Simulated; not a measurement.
Below: the electronic bands of Sn2SO (model structure), space group P1.

Level of theory: DFT, PBE, plane-wave PAW, default files, scalar-relativistic, ground state. Run with cutoff 420 eV, 5×7×4 k-mesh, Fermi-Dirac occupations, smearing width 0.05 eV, k spacing 0.3 Å⁻¹, paw, geometry relaxed.

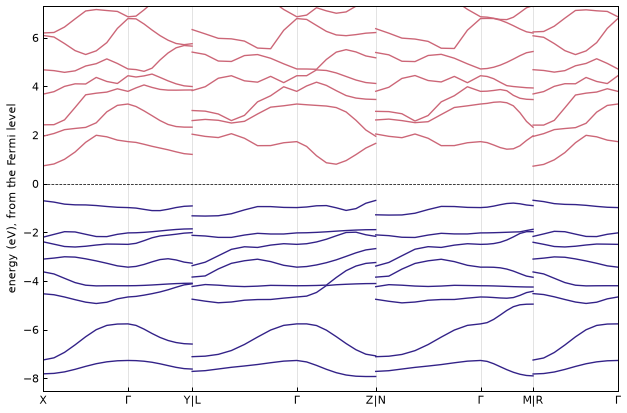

Electronic bands along the path; lines of filled and empty bands in two colours.

**Question.** Describe the result.

On this path the gap is direct, 1.40 eV, with the valence top at R and the conduction bottom at R. The 40 valence electrons fill 20 bands exactly, which allows a gap.

The electronic bands at the labelled points (eV, zero at the Fermi level; v1 is the highest filled band, c1 the lowest empty one):

| point | v4 | v3 | v2 | v1 | c1 | c2 | c3 | c4 |
| --- | --- | --- | --- | --- | --- | --- | --- | --- |
| X | -3.10 | -2.40 | -2.20 | -0.71 | 0.73 | 1.95 | 2.42 | 3.68 |
| Γ | -3.44 | -2.50 | -2.03 | -0.99 | 1.72 | 3.27 | 3.79 | 4.43 |
| Y | -3.27 | -2.02 | -1.86 | -0.92 | 1.20 | 2.32 | 3.85 | 3.99 |
| jump to L | -3.84 | -3.38 | -2.13 | -1.33 | 2.03 | 2.59 | 3.00 | 3.82 |
| Γ | -3.44 | -2.50 | -2.03 | -0.99 | 1.72 | 3.27 | 3.79 | 4.43 |
| Z | -2.67 | -2.17 | -1.89 | -0.69 | 1.65 | 1.95 | 3.46 | 4.12 |
| jump to N | -3.85 | -3.39 | -2.11 | -1.28 | 2.04 | 2.62 | 2.97 | 3.79 |
| Γ | -3.44 | -2.50 | -2.03 | -0.99 | 1.72 | 3.27 | 3.79 | 4.43 |
| M | -3.85 | -1.98 | -1.88 | -0.91 | 1.96 | 2.31 | 3.45 | 3.93 |
| jump to R | -3.10 | -2.41 | -2.17 | -0.69 | 0.71 | 1.94 | 2.40 | 3.68 |
| Γ | -3.44 | -2.50 | -2.03 | -0.99 | 1.72 | 3.27 | 3.79 | 4.43 |

Run time: 7.9 s on 4 threads of Arm Neoverse V2, shared host (SCF and bands, PBE, Sn2SO, 4 atoms, k-mesh 5×7×4, cutoff 420 eV).

[Hosts, paths, dates, database ids (printed as entryN), source tags and the programs' standing remarks are cut or masked in the printed files.]
